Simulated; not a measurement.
# AlAs+ (doublet): trial inputs and their diagnosis at distance Al1–As2 = 4.594 Å

2 inputs are run for AlAs+ (doublet) as typed; the log has to tell whether the result can be used and what must change.

Computed with an electronic-structure code, Gaussian basis. Level: the settings change from run to run.

28 further runs of the same task are left out: 8 for a known fault of the program, 13 that didn't finish, 7 set aside as unsound or not needed.

## 1. What is computed

The geometry derives from a PBE0/def2-TZVP stationary point (not a proven minimum). One bond is set to the value named and the two fragments are kept rigid. No spin-orbit coupling is included. The filled d shell of As may be among the frozen orbitals whatever the setting's name suggests; the logs give the count.

2 atoms, charge 1, spin multiplicity 2.

Atoms are counted from 1 here; the program's logs count them from 0.

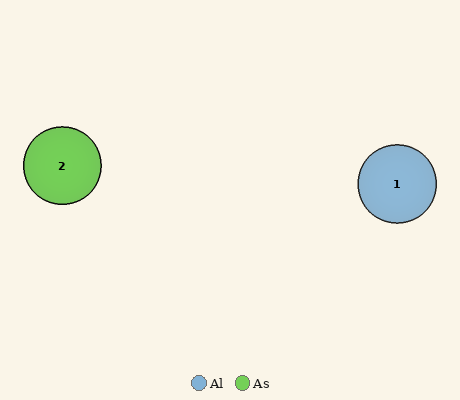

The structure; aluminium light blue, arsenic green; atoms are numbered from 1 in the order of the file.

## 2. Attempt 1

in.yaml reads:

```yaml
crystal:
  periodic: [false, false, false]
  atoms:
    - {symbol: Al, position_ang: [0.000000, 0.000000, 0.000000]}
    - {symbol: As, position_ang: [0.000000, 0.000000, 4.594000]}
basis:
  gaussian: {orbitals: 6-31G, fitting: {mean_field: def2-universal-jkfit}}
total_charge: 1
magnetization: {spin_polarized: false, initial_magnetization: 1}
correlation: {method: mp2, frozen_orbitals: {Al: 9}}
scf: {lower_state_search: light}
```

On the command line:

```console
$ dft run in.yaml --threads 1 --pin off --events-out ev --progress --plain --max-ram 2393MiB
```

What it wrote:

```text
Functional definition: HF
  name "HF"
  cite "Fock, Z. Phys. 61, 126 (1930) doi:10.1007/BF01340294"
  parent pbe
  exchange = exact_x
  correlation = 0
Error: "frozen_orbitals" has no count for As
```

Wall time 0.03 s (1 thread of Arm Neoverse V2, shared host).

What is wrong: The run was refused. The frozen-orbital counts are incomplete or too large. Fix: leave frozen_orbitals out, or give each element a count that its core has.

## 3. Attempt 2

in.yaml reads:

```yaml
crystal:
  periodic: [false, false, false]
  atoms:
    - {symbol: Al, position_ang: [0.000000, 0.000000, 0.000000]}
    - {symbol: As, position_ang: [0.000000, 0.000000, 4.594000]}
basis:
  gaussian: {orbitals: cc-pVDZ}
total_charge: 1
correlation: {method: sc_nevpt2, electrons: all, active_space: {window: {electrons: 3, orbitals: 3}}}
magnetization: {spin_polarized: true, initial_magnetization: 1}
```

Launched as before.

What it wrote:

```text
Error: invalid value for `correlation.active_space`: it starts from restricted Hartree–Fock orbitals; set hamiltonian.xc: hf without magnetization.spin_polarized
```

It took 0.03 s on 1 thread of Arm Neoverse V2, shared host.

What is wrong: The run was refused. An active space is asked on unrestricted orbitals. Fix: drop spin_polarized: true.

## 4. How the runs ended

| attempt | level | ended | cause | time |
| --- | --- | --- | --- | --- |
| 1 | MP2 on ROHF/6-31G | refused | the frozen-orbital counts are incomplete or too large | 0.03 s |
| 2 | NEVPT2(3,3)/cc-pVDZ | refused | an active space is asked on unrestricted orbitals | 0.03 s |

2 refused.
